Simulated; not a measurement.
# V_O(2) in ZrO₂: formation energy and charge states

An O vacancy (V_O(2)) in ZrO₂ (P2₁/c), in a supercell of 96 atoms. The energies are r²SCAN results of an electronic-structure code. The number in brackets tells inequivalent sites apart, in the order of the run's input. Formation energies are given with chemical potentials of the pure elements. For O this is the O-rich limit, where the defect costs the most; under Zr-rich conditions every energy is 5.61 eV lower. The solid line is the lowest formation energy, dotted lines continue each charge state, and the slope is the charge.

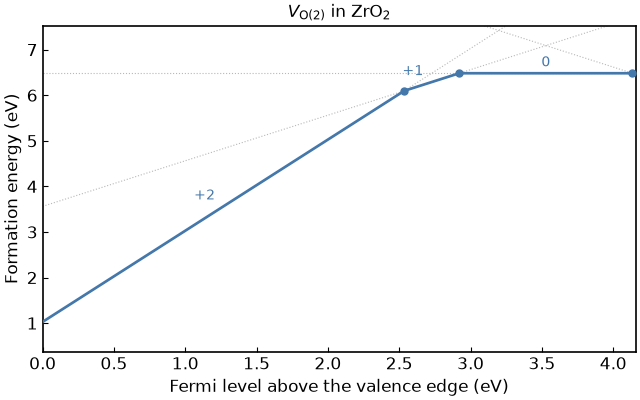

From the valence edge to the conduction edge the lowest charge state goes +2 → +1 → 0 → −1. The transition levels are ε(+2/+1) = 2.54 eV, ε(+1/0) = 2.92 eV and ε(0/−1) = 4.14 eV, counted from the valence edge. ε(0/−1) lies so close to a band edge that a cell of 96 atoms can't tell it from a shallow level.

```
charge state  formation energy at the valence edge (eV)  at the conduction edge (eV)
          +2                                       1.03                         9.34
          +1                                       3.56                         7.72
           0                                       6.48                         6.48
          −1                                      10.62                         6.46
```

Charge states from +2 to −1 were run. Charged states carry corrections for the periodic images and the potential's zero, of up to 0.17 eV. The gap is 4.16 eV in r²SCAN, as a rule still less than the measured one.

Values given without a source come from calculations.

Measured cost of this study's runs, whether or not they are used above, all on 8 threads of Arm Neoverse V2, shared host:

| run | level | formula | atoms | charge | k-mesh | cutoff | runs | wall time |
| --- | --- | --- | --- | --- | --- | --- | --- | --- |
| relaxation of atoms | r2SCAN, spin-polarised | Zr32O63 | 95 | -1 | 1×1×1 | 500 eV | 1 | 10 min |
| relaxation of atoms | r2SCAN | Zr32O63 | 95 | 0 | 1×1×1 | 500 eV | 1 | 2.3 min |
| relaxation of atoms | r2SCAN, spin-polarised | Zr32O63 | 95 | +1 | 1×1×1 | 500 eV | 1 | 4.4 min |
| relaxation of atoms | r2SCAN | Zr32O63 | 95 | +2 | 1×1×1 | 500 eV | 1 | 2.1 min |
| relaxation of atoms and bands | r2SCAN | ZrO2 | 12 | 0 | 2×2×2 | 500 eV | 1 | 27 s |
| SCF and fields at the nuclei, from a saved state | r2SCAN, spin-polarised | Zr32O63 | 95 | -1 | 2×2×2 | 500 eV | 1 | 5.6 min |
| SCF, from a saved state | r2SCAN | Zr32O63 | 95 | 0 | 2×2×2 | 500 eV | 4 | 2 to 2.3 min each |
| SCF and fields at the nuclei, from a saved state | r2SCAN, spin-polarised | Zr32O63 | 95 | +1 | 2×2×2 | 500 eV | 1 | 4.3 min |
| SCF, from a saved state | r2SCAN | Zr32O63 | 95 | +2 | 2×2×2 | 500 eV | 1 | 2 min |
| SCF and bands | r2SCAN | ZrO2 | 12 | 0 | 4×4×4 | 500 eV | 1 | 19 s |
| place-levels (post-processing) | r2SCAN | Zr32O63 | 95 | 0 | – | – | 1 | 0.48 s |

Each time is that of one step. Some steps read the files of earlier runs, which need not all be listed here.
